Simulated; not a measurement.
# V_Cu (−1) in a 48-atom cell of AlCuCl4 (P-42c)

Aim: the structure, spin and electronic states of V_Cu in AlCuCl4 (P-42c) with charge −1. The model is a cell of 48 host atoms with 1 Cu taken out.

Program: an electronic-structure code. Level of theory: plane-wave PAW DFT, PBEsol; relaxation and single points of a defect supercell at fixed charge in a uniform background. Results are calculated unless marked as measured.

## Step 1: The starting structure

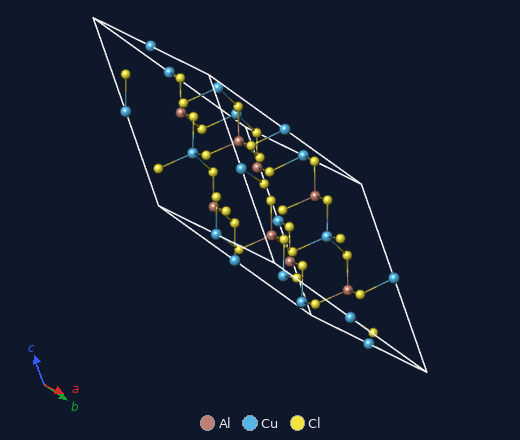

Start, viewed slightly off an axis; aluminium pink, copper blue, chlorine yellow. Bonds to atoms that aren't drawn are left out. Some periodic images of atoms are drawn too.

The cell holds 47 atoms: 8 Al, 7 Cu and 32 Cl. Its edges and angles: a = 12.498 Å, b = 12.498 Å, c = 12.498 Å, α = 128.7°, β = 128.7°, γ = 75.6°. It derives from AlCuCl4 (space group P-42c). Nearest the centre at fractional (0.250, 0.750, 0.500): Cl25 at 2.29 Å, Cl45 at 2.29 Å, Cl33 at 2.29 Å, Cl29 at 2.29 Å, Al2 at 3.66 Å, Al6 at 3.66 Å, Al4 at 3.66 Å, Al5 at 3.66 Å. The cell carries charge −1.

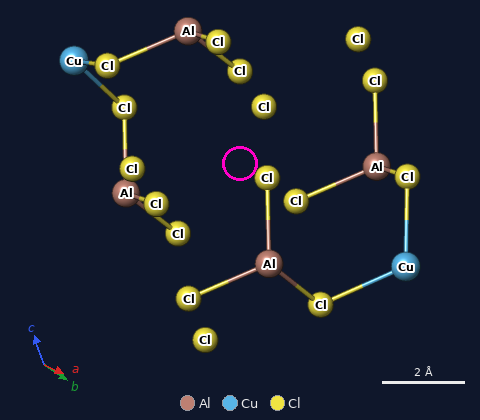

The atoms within 5 Å of the centre. A ring marks the centre wherever it is empty. Bonds to atoms that aren't drawn are left out.

Known beforehand: the electronic dielectric constant, (3.12, 3.12, 3.28), and the static one, (4.27, 4.27, 5.45), computed on the host (DFPT, PBEsol).

The cell's shortest repeat is 10.8 Å.

## Step 2: Relaxation, PBEsol

Each atom starts 0.08 Å or so off its site in a random direction: a symmetric start keeps its symmetry, and would miss off-centre moves and Jahn–Teller distortions. Forces are taken at the zone centre alone. The cell holds 1 electron more than the neutral one, with a uniform background that keeps it neutral on the whole.

Contents of qm1.relax/input.yaml:

```yaml
crystal:
  lattice:
    - [-5.41419251, 5.41419251, 9.87823215]
    - [5.41419251, -5.41419251, 9.87823215]
    - [5.41419251, 5.41419251, -9.87823215]
  atoms:
    - { symbol: Al, position: [0.375, 0.125, 0.25] }
    - { symbol: Al, position: [0.375, 0.625, 0.75] }
    - { symbol: Al, position: [0.875, 0.125, 0.75] }
    - { symbol: Al, position: [0.875, 0.625, 0.25] }
    - { symbol: Al, position: [0.375, 0.125, 0.75] }
    - { symbol: Al, position: [0.375, 0.625, 0.25] }
    - { symbol: Al, position: [0.875, 0.125, 0.25] }
    - { symbol: Al, position: [0.875, 0.625, 0.75] }
    - { symbol: Cu, position: [0.0, 0.0, 0.0] }
    - { symbol: Cu, position: [0.0, 0.5, 0.5] }
    - { symbol: Cu, position: [0.5, 0.0, 0.5] }
    - { symbol: Cu, position: [0.5, 0.5, 0.0] }
    - { symbol: Cu, position: [0.25, 0.25, 0.0] }
    - { symbol: Cu, position: [0.25, 0.75, 0.5] }
    - { symbol: Cu, position: [0.75, 0.25, 0.5] }
    - { symbol: Cu, position: [0.75, 0.75, 0.0] }
    - { symbol: Cl, position: [0.05372254, 0.07143163, 0.25116377] }
    - { symbol: Cl, position: [0.05372254, 0.57143163, 0.75116377] }
    - { symbol: Cl, position: [0.55372254, 0.07143163, 0.75116377] }
    - { symbol: Cl, position: [0.55372254, 0.57143163, 0.25116377] }
    - { symbol: Cl, position: [0.32026786, 0.30255876, 0.74883623] }
    - { symbol: Cl, position: [0.32026786, 0.80255876, 0.24883623] }
    - { symbol: Cl, position: [0.82026786, 0.30255876, 0.24883623] }
    - { symbol: Cl, position: [0.82026786, 0.80255876, 0.74883623] }
    - { symbol: Cl, position: [0.32143163, 0.30372254, 0.25116377] }
    - { symbol: Cl, position: [0.32143163, 0.80372254, 0.75116377] }
    - { symbol: Cl, position: [0.82143163, 0.30372254, 0.75116377] }
    - { symbol: Cl, position: [0.82143163, 0.80372254, 0.25116377] }
    - { symbol: Cl, position: [0.19627746, 0.44744124, 0.0177091] }
    - { symbol: Cl, position: [0.19627746, 0.94744124, 0.5177091] }
    - { symbol: Cl, position: [0.69627746, 0.44744124, 0.5177091] }
    - { symbol: Cl, position: [0.69627746, 0.94744124, 0.0177091] }
    - { symbol: Cl, position: [0.42973214, 0.17856837, 0.9822909] }
    - { symbol: Cl, position: [0.42973214, 0.67856837, 0.4822909] }
    - { symbol: Cl, position: [0.92973214, 0.17856837, 0.4822909] }
    - { symbol: Cl, position: [0.92973214, 0.67856837, 0.9822909] }
    - { symbol: Cl, position: [0.42856837, 0.17973214, 0.4822909] }
    - { symbol: Cl, position: [0.42856837, 0.67973214, 0.9822909] }
    - { symbol: Cl, position: [0.92856837, 0.17973214, 0.9822909] }
    - { symbol: Cl, position: [0.92856837, 0.67973214, 0.4822909] }
    - { symbol: Cl, position: [0.19744124, 0.44627746, 0.5177091] }
    - { symbol: Cl, position: [0.19744124, 0.94627746, 0.0177091] }
    - { symbol: Cl, position: [0.69744124, 0.44627746, 0.0177091] }
    - { symbol: Cl, position: [0.69744124, 0.94627746, 0.5177091] }
    - { symbol: Cl, position: [0.05255876, 0.07026786, 0.74883623] }
    - { symbol: Cl, position: [0.05255876, 0.57026786, 0.24883623] }
    - { symbol: Cl, position: [0.55255876, 0.07026786, 0.24883623] }
    - { symbol: Cl, position: [0.55255876, 0.57026786, 0.74883623] }
  supercell: [1, 1, 1]
  defects: [{ vacancy: 13 }]
total_charge: -1
basis:
  ecutwfc: 420
  xc_grid: 2
hamiltonian:
  xc: pbesol
kpoints:
  mp_grid: { grid: [1, 1, 1] }
scf:
  occupations: { method: fixed }
  max_iter: 100
output:
  forces: true
  charged_corrections: { epsilon: [3.12, 3.12, 3.28], static_epsilon: [4.27, 4.27, 5.45] }
relax:
  f_tol: 0.03
  max_steps: 80
  random_displacement: { amplitude: 0.08, seed: 4621 }
checkpoint:
  write: "../qm1.relax.run"
  compress: false
  write_wavefunctions: true
  write_every: 100000
```

Run with:

```bash
> dft run input.yaml --threads 4 --pin off --max-ram 6594MiB --backend cpu --events-out ev --progress --plain --runs-dir out
```

Numbers of over 12 decimals in the logs are rounded to 6 here.

The program printed:

```text
[... repeated set-up lines and file paths are left out, and long positions are rounded to six places ...]
Engine: dft, aarch64-unknown-linux-gnu
Pseudopotentials: kind: paw
Pseudopotential: Al, paw, valence charge 3, recommended cutoff 420 eV (normal), Al.paw
Pseudopotential: Cu, paw, valence charge 19, recommended cutoff 420 eV (normal), Cu.paw
Pseudopotential: Cl, paw, valence charge 7, recommended cutoff 420 eV (normal), Cl.paw
Functional definition: PBEsol
  exchange = pbesol_x
  correlation = pbesol_c
Crystal: 47 atoms, lattice volume = 1158.261 Å³
Basis set: ecut = 420 eV, 22517 PW (Γ), exchange–correlation on 180×180×180 points (8 copies of the dense FFT grid, shifted against one another)
Bands: 238, of which v1, the nominal top of the filled ones, is band 191 counted from 1 (190 counted from 0)
Symmetry: 1 space group operations
k-points: 1
Non-local potential: Al, projectors of the file, l = 0: 2, l = 1: 2, l = 2: 1
Non-local potential: Cu, projectors of the file, l = 0: 3, l = 1: 2, l = 2: 3, l = 3: 1
Non-local potential: Cl, projectors of the file, l = 0: 2, l = 1: 2, l = 2: 2
PAW form: soft (Blöchl's): semilocal exchange-correlation on the pseudo side does not see the compensation charge
PAW frozen core: Al, regenerated for the run's functional, and the local potential with it (the file was generated under x = pbe(κ = 0.804, μ = 0.219515), c = pbe(β = 0.066725))
PAW frozen core: Cu, regenerated for the run's functional, and the local potential with it (the file was generated under x = pbe(κ = 0.804, μ = 0.219515), c = pbe(β = 0.066725))
PAW frozen core: Cl, regenerated for the run's functional, and the local potential with it (the file was generated under x = pbe(κ = 0.804, μ = 0.219515), c = pbe(β = 0.066725))
PAW one-centre angular grid: Al, 110 points (default); XC on 64 Gauss nodes
PAW one-centre angular grid: Cu, 590 points (default); XC on 64 Gauss nodes
PAW one-centre angular grid: Cl, 110 points (default); XC on 64 Gauss nodes
Initial density: superposition of atomic densities (neutral atoms scaled as one to the charged cell's electrons: chi_scale 0, normalization atom), corrected by the library's trained network
Initial wavefunctions: pseudopotential atomic-orbital guess
Functional: x = pbesol(κ = 0.804, μ = 0.123457), c = pbesol(β = 0.046)
SCF iter   1: F=—  HF=-84315.197745 eV  |F-HF|=—  |Δ(HF+E_count)|=         —  Δρ=2.63e-2  dr2=5.85e0  ethr=1.77e-3  ⟨swp⟩=6.0  Hψ=1075  notcnv=0  defer=40
preconditioner: auto → Resta (q_TF=auto, 2.268 Å⁻¹)  ε∞=4.3  [insulator: Δε(μ)=1.949 eV  Ē_g=10.798 eV  n_scr=226 (ndim 8)  ℏωp=19.7 eV  f_vac=0.095  ε∞_Penn≈4.3]
SCF iter   2: F=—  HF=-84315.332948 eV  |F-HF|=—  |Δ(HF+E_count)|=   1.35e-1  Δρ=2.41e-2  dr2=3.78e0  ethr=1.53e-3  ⟨swp⟩=2.0  Hψ=454  notcnv=0  defer=44
SCF iter   3: F=—  HF=-84314.142798 eV  |F-HF|=—  |Δ(HF+E_count)|=    1.19e0  Δρ=1.86e-3  dr2=5.73e-2  ethr=9.90e-4  ⟨swp⟩=2.0  Hψ=447  notcnv=0  defer=39
SCF iter   4: F=—  HF=-84314.129410 eV  |F-HF|=—  |Δ(HF+E_count)|=   1.34e-2  Δρ=6.52e-4  dr2=8.14e-3  ethr=1.50e-5  ⟨swp⟩=2.0  Hψ=448  notcnv=0  defer=45
SCF iter   5: F=—  HF=-84314.141189 eV  |F-HF|=—  |Δ(HF+E_count)|=   1.18e-2  Δρ=1.42e-3  dr2=1.59e-2  ethr=2.13e-6  ⟨swp⟩=3.0  Hψ=394  notcnv=0  defer=45
SCF iter   6: F=—  HF=-84314.140091 eV  |F-HF|=—  |Δ(HF+E_count)|=   1.10e-3  Δρ=9.83e-4  dr2=7.99e-3  ethr=2.13e-6  ⟨swp⟩=2.0  Hψ=389  notcnv=0  defer=45
SCF iter   7: F=—  HF=-84314.138672 eV  |F-HF|=—  |Δ(HF+E_count)|=   1.42e-3  Δρ=3.28e-4  dr2=1.14e-3  ethr=2.09e-6  ⟨swp⟩=2.0  Hψ=374  notcnv=0  defer=45
SCF iter   8: F=—  HF=-84314.138530 eV  |F-HF|=—  |Δ(HF+E_count)|=   1.42e-4  Δρ=1.20e-4  dr2=1.28e-4  ethr=2.97e-7  ⟨swp⟩=2.0  Hψ=290  notcnv=0  defer=45
SCF iter   9: F=—  HF=-84314.138532 eV  |F-HF|=—  |Δ(HF+E_count)|=   1.87e-6  Δρ=7.31e-5  dr2=4.58e-5  ethr=3.36e-8  ⟨swp⟩=2.0  Hψ=388  notcnv=0  defer=45
SCF iter  10: F=-84314.138521 eV  HF=-84314.138523 eV  |F-HF|=1.94e-6  |Δ(HF+E_count)|=   8.89e-6  Δρ=1.56e-5  dr2=2.75e-6  ethr=5.89e-9  ⟨swp⟩=4.0  Hψ=724  notcnv=0
SCF 1 converged in 10 iterations: F = -84314.138521 eV  dr2 = 2.75e-6
  greatest PAW one-centre occupation: 1.000 electrons in one spin orbital (limit 2), on the Cu atom at site 8 (counted from 0), in its partial waves of l = 0
relax step   1: F+E_penalty+E_count = -84314.13852108 eV  Δ(F+E_penalty+E_count) = +0.000e0 eV  max|allowed force component| = 1.214e0 eV/Å  Δτ_max = 0.0000 Å  (10 SCF iters, dr2 threshold 2.25e-5 eV, accepted)
[... the SCF cycles and remarks between the steps are left out from here to the last step ...]
relax step   2: F+E_penalty+E_count = -84314.77908333 eV  Δ(F+E_penalty+E_count) = -6.406e-1 eV  max|allowed force component| = 6.056e-1 eV/Å  Δτ_max = 0.1942 Å  (7 SCF iters, dr2 threshold 9.21e-5 eV, accepted)
relax step   3: F+E_penalty+E_count = -84314.94724840 eV  Δ(F+E_penalty+E_count) = -1.682e-1 eV  max|allowed force component| = 2.137e-2 eV/Å  Δτ_max = 0.1064 Å  (8 SCF iters, dr2 threshold 2.29e-5 eV, accepted)
iter 1 solved again at ethr=1.03e-9 eV; its pass at ethr=3.10e-3 eV (dr2=3.93e-6 eV) is discarded
SCF iter   1: F=—  HF=-84314.947250 eV  |F-HF|=—  |Δ(HF+E_count)|=         —  Δρ=1.88e-5  dr2=3.93e-6  ethr=1.03e-9  ⟨swp⟩=1.0  Hψ=583  notcnv=0  defer=40
SCF iter   2: F=—  HF=-84314.947249 eV  |F-HF|=—  |Δ(HF+E_count)|=   1.25e-6  Δρ=1.31e-5  dr2=2.08e-6  ethr=1.03e-9  ⟨swp⟩=2.0  Hψ=384  notcnv=0  defer=40
SCF iter   3: F=—  HF=-84314.947249 eV  |F-HF|=—  |Δ(HF+E_count)|=   3.61e-7  Δρ=1.09e-5  dr2=1.42e-6  ethr=5.46e-10  ⟨swp⟩=2.0  Hψ=384  notcnv=0  defer=40
SCF iter   4: F=-84314.947250 eV  HF=-84314.947250 eV  |F-HF|=2.23e-8  |Δ(HF+E_count)|=   6.39e-7  Δρ=2.37e-6  dr2=7.70e-8  ethr=2.62e-11  ⟨swp⟩=3.0  Hψ=850  notcnv=0
SCF 4 converged in 4 iterations: F = -84314.947250 eV  dr2 = 7.70e-8
relax step   4: F+E_penalty+E_count = -84314.94725010 eV  Δ(F+E_penalty+E_count) = -1.691e-6 eV  max|allowed force component| = 2.138e-2 eV/Å  Δτ_max = 0.0000 Å  (4 SCF iters, accepted)
NSCF: frozen V_eff on 1 k-points
the band table was solved once a step of the walk had ended and its energy, with any forces and stress, was formed, with the checks that follow a solve (1134 applications of the Hamiltonian). They found nothing against the state; [...]
SCF converged after 4 iterations
Free energy (F): -84314.947250 eV
Harris-Foulkes:  -84314.947250 eV  (|F-HF|=2.23e-8)
Internal energy: -84314.947250 eV  (E = F + TS)
E sigma→0 (E₀):  -84314.947250 eV
Fermi energy:    3.295826 eV
--- Per-component energies (eV) ---
  E_band       = -4915.193767
  E_kinetic    = 7459.688910
  E_local      = -58947.491752  (includes V_loc(G=0)·N_el)
  E_nonlocal   = 3868.292377
  E_hartree    = 25442.130955
  E_xc         = -4314.507134
  E_vxc        = -4904.902746  (∫ρ·V_xc dr)
  E_paw        = -35661.967821  (= ΣΔE_a)
  E_vpaw       = -3275.073379  (= ΣTr[D̂ρ^β])
  E_aug_tail   = 0.004656  (compensation charges beyond the density's cutoff)
  E_ewald      = -22165.203795
  E_core_change = 4.106355  (= ΣΔE_core)
  E_smearing   = -0.000000  (= −TS)
  E_closure    = 0.000000  (closes the sum)
  E_deformation_potential = -9.418586  (in the stress; not in F)
  Σ components = -84314.947250   (vs F -84314.947250, Δ=0.00e0)
--- Forces (eV/Å), atoms counted from 1 ---
  atom   1  Al     0.00726060    -0.00030840    -0.00042358
  atom   2  Al     0.00190528    -0.00120571    -0.01019039
  [... 1 atom left out ...]
  atom   4  Al    -0.00128173    -0.01421300    -0.00780362
  atom   5  Al     0.00746451    -0.00180797     0.00584312
  atom   6  Al    -0.01299932     0.00001355     0.00256632
  [... 14 atoms left out ...]
  atom  21  Cl    -0.00733178     0.00234984     0.00085540
  [... 3 atoms left out ...]
  atom  25  Cl    -0.00528818     0.00280156    -0.00145924
  [... 3 atoms left out ...]
  atom  29  Cl    -0.00449511    -0.00043135    -0.00012990
  [... 3 atoms left out ...]
  atom  33  Cl    -0.00248421     0.00169897     0.01017925
  [... 6 atoms left out ...]
  atom  40  Cl    -0.00273722     0.00825891    -0.00623153
  [... 4 atoms left out ...]
  atom  45  Cl     0.00108667    -0.00386565    -0.00614236
  [... 2 atoms left out ...]
  max |Σ_I F_I| component: 1.65e-4 eV/Å
--- Charged-cell corrections in eV (Makov–Payne, q = -1.000 e, ε = [4.270, 4.270, 5.450]) ---
  F (periodic)     = -84314.947250  (uncorrected; the corrections below are reported, never added to it)
  E_corr1          = +0.427280  (monopole, q²α_M/2ε̄L, of the cell on which ε is isotropic)
  F Makov-Payne    = -84314.519970  (F + E_corr1; no measured alignment; for a localised charge, not one spread in a band: unchecked)
  no potential alignment in this run, which stands beside a crystal: run the host's input off dft write-host-input, and read the two finished runs by dft place-levels (neither reads a slab, a wire or a sheet, whose cell leaves a vacuum)
--- Band table (eV) ---
  k-point 0: bands = ["-107.0339", "-107.0304", "-106.8916", "-106.8904", [... 230 left out ...] "10.0691", "10.1369", "10.1732", "10.2610"]
--- Relaxed structure (4 steps of the walk, 4 accepted, 0 SCFs on fresh bases) ---
  F+E_penalty+E_count = -84314.94725010 eV   max|allowed force component| = 2.138e-2 eV/Å
  atoms:
    - { symbol: Al, position: [0.375062, 0.122531, 0.249257] }
    - { symbol: Al, position: [0.376118, 0.634518, 0.758443] }
    [... 1 atom left out ...]
    - { symbol: Al, position: [0.879832, 0.618737, 0.245701] }
    - { symbol: Al, position: [0.367449, 0.122782, 0.743239] }
    - { symbol: Al, position: [0.382083, 0.625206, 0.261041] }
    [... 14 atoms left out ...]
    - { symbol: Cl, position: [0.323930, 0.799365, 0.250377] }
    [... 3 atoms left out ...]
    - { symbol: Cl, position: [0.326219, 0.810335, 0.764231] }
    [... 3 atoms left out ...]
    - { symbol: Cl, position: [0.191133, 0.953317, 0.517801] }
    [... 3 atoms left out ...]
    - { symbol: Cl, position: [0.436363, 0.674098, 0.485611] }
    [... 6 atoms left out ...]
    - { symbol: Cl, position: [0.202062, 0.449528, 0.525620] }
    [... 4 atoms left out ...]
    - { symbol: Cl, position: [0.049738, 0.563537, 0.239649] }
    [... 2 atoms left out ...]
```

The job ended after 27 s (4 threads of Arm Neoverse V2, shared host; peak memory 1.4 GiB).

Relaxation path:

| step | energy less that of the first step (eV) | largest force component (eV/Å) |
| --- | --- | --- |
| 1 | 0.0000 | 1.2139 |
| 2 | -0.6406 | 0.6056 |
| 3 | -0.8087 | 0.0214 |
| 4 | -0.8087 | 0.0214 |

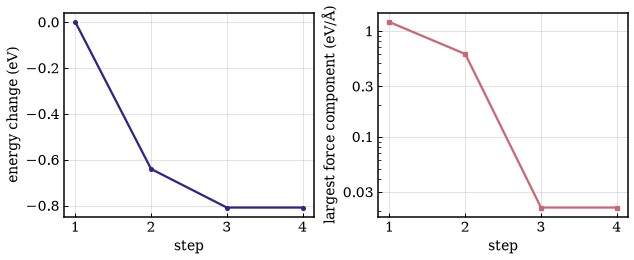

Energy and largest force along the relaxation.

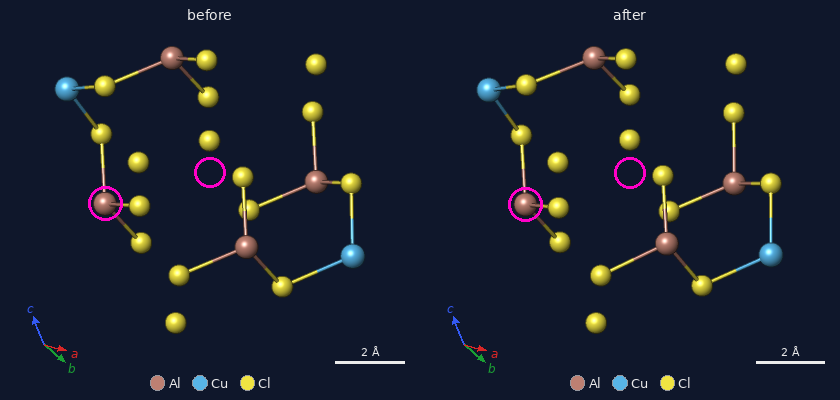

Before and after: the atoms that start within 5 Å of the centre. Al4, which moves most, is ringed if it is among them. A ring with no atom in it marks the empty centre. Bonds to atoms that aren't drawn are left out.

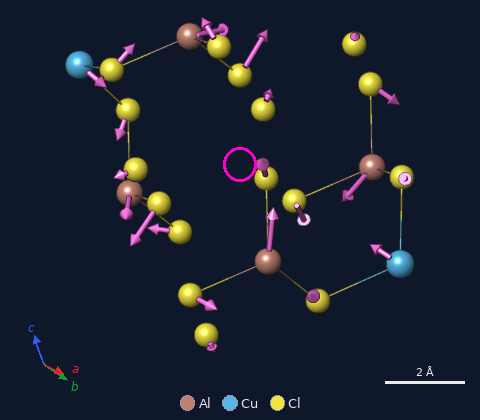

Displacements in the relaxation from the typed sites near the centre, exaggerated, the mean shift taken out; the longest in the cell stands for 0.10 Å. A ring marks the centre wherever it is empty. Bonds to atoms that aren't drawn are left out.

The atoms that moved most (Å, from the sites as typed, ahead of the random displacement, the mean shift of all atoms taken out):

```csv
atom,dx,dy,dz,length
Al4,-0.087,0.022,0.036,0.097
Cl29,0.056,-0.074,0.014,0.094
Al2,0.087,-0.014,0.030,0.093
Cl25,0.077,0.046,-0.008,0.090
Al6,0.019,0.082,-0.029,0.089
Cl45,-0.075,-0.043,0.004,0.086
Al5,-0.012,-0.080,-0.022,0.084
Cl33,-0.046,0.063,-0.003,0.078
```

The largest force component ends at 0.0214 eV/Å, within the tolerance of 0.03 eV/Å. The energy fell by 0.81 eV, counted from the randomly displaced start.

The atoms nearest to the centre after the run:

```
atom  distance (Å)
Cl45         2.354
Cl33         2.359
Cl29         2.369
Cl25         2.387
 Al4         3.619
 Al6         3.624
 Al5         3.639
 Al2         3.651
```

[end of part 1 of 2]

[Logs are printed without paths, hosts, clocks, repeated set-up lines and the standing remarks that a program may print on its own settings, such as how far it seeks lower states.]

[Hosts, paths, dates, database ids (printed as entryN), source tags and the programs' standing remarks are cut or masked in the printed files.]

[A defect's name tells the site on which it was built; relaxed atoms can leave that site.]

[For some hosts the program warned that the k-mesh of the response run may be too coarse for force constants and the static dielectric constant; such warnings are not shown here.]
